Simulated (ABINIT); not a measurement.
# Bands of Li₂O along high-symmetry lines

Li₂O (space group Fm3̄m, No. 225), a = 4.610 Å. The plot shows bands computed with LDA in ABINIT (a plane-wave cutoff of 980 eV). Dots are the computed points. Zero is the top of the valence band.

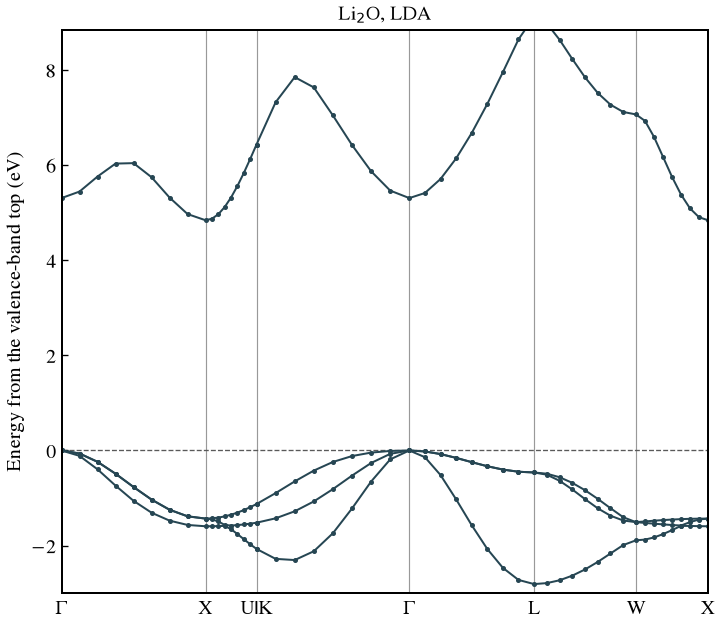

On the lines shown, the highest filled state is at Γ, the lowest empty one at X. That makes an indirect gap of 4.84 eV. Vertical transitions start at 5.31 eV, at Γ. The uppermost set of filled bands, three in number, spans 2.8 eV on these lines. LDA as a rule gives too small a gap, so the measured one is probably larger.

| point | highest filled (eV) | lowest empty (eV) | difference (eV) |
| --- | --- | --- | --- |
| Γ | 0.00 | 5.31 | 5.31 |
| X | −1.43 | 4.84 | 6.27 |
| U | −1.13 | 6.43 | 7.56 |
| K | −1.13 | 6.43 | 7.56 |
| L | −0.46 | 9.12 | 9.59 |
| W | −1.51 | 7.07 | 8.57 |

Some of these levels lie outside the frame of the plot.

Wall times in the study that this comes from, which may hold more runs than are used here (ABINIT, LDA, Li2O, 3 atoms, cutoff 36 Ha), all on 4 MPI ranks of Intel Xeon Platinum 8559C (Emerald Rapids), shared host:

| run | k-mesh | wall time |
| --- | --- | --- |
| SCF | 8×8×8 | 7.1 s |
| bands | – | 4.3 s |

Each time is that of one step. Some steps read the files of earlier runs, which need not all be listed here.
